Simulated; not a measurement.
# KF: which phonons feel the volume

KF, cubic, space group Fm3̄m (No. 225); a = 5.159 Å. Phonons computed with LDA in Quantum ESPRESSO and phonopy from the forces in 3 × 3 × 3 supercells with displaced atoms (a plane-wave cutoff of 612 eV and 6 × 6 × 6 k-points for the unit cell).

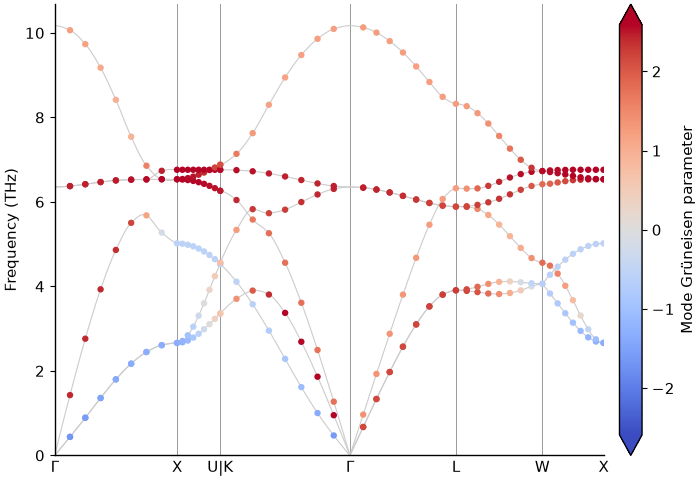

The Grüneisen parameter of a mode, −d ln ω / d ln V, tells how its frequency responds to a change of volume; here it comes from phonons at 98.5 and 101.5 % of the volume. Apart from Γ itself it runs on this path from −1.67 (between Γ and X, about 12 % of the way from Γ, 0.44 THz) to 2.63 (between Γ and K, about 25 % of the way from Γ, 1.86 THz). 23 % of the points are negative: these modes stiffen as the crystal expands, and where they dominate, at low temperature, they can make it contract on heating.

Measured cost of this study's runs, whether or not they are used above (LDA, KF, cutoff 45 Ry), on shared hosts:

| program | run | atoms | k-mesh | supercell | hardware | runs | wall time |
| --- | --- | --- | --- | --- | --- | --- | --- |
| Quantum ESPRESSO's pw.x | SCF | 2 | 6×6×6 | – | 8 MPI ranks of Intel Xeon at 2.70GHz | 1 | 3.5 s |
| Quantum ESPRESSO's pw.x | cell relaxation | 2 | 8×8×8 | – | 8 MPI ranks of Intel Xeon at 2.70GHz | 1 | 15 s |
| Quantum ESPRESSO's pw.x | SCF | 2 | 8×8×8 | – | 8 MPI ranks of Intel Xeon at 2.70GHz | 6 | 3.1 to 4.1 s each |
| Quantum ESPRESSO's ph.x | phonons by linear response | 2 | 8×8×8 | – | 8 MPI ranks of Intel Xeon at 2.70GHz | 6 | 22 to 29 s each |
| Quantum ESPRESSO's pw.x | SCF | 54 in the unit cell | 2×2×2 | 3×3×3 | 4 MPI ranks of Intel Xeon at 2.70GHz | 4 | 22 to 24 min each |

Each time is that of one step. Some steps read the files of earlier runs, which need not all be listed here.

[This study's Quantum ESPRESSO runs used version 7.5.]
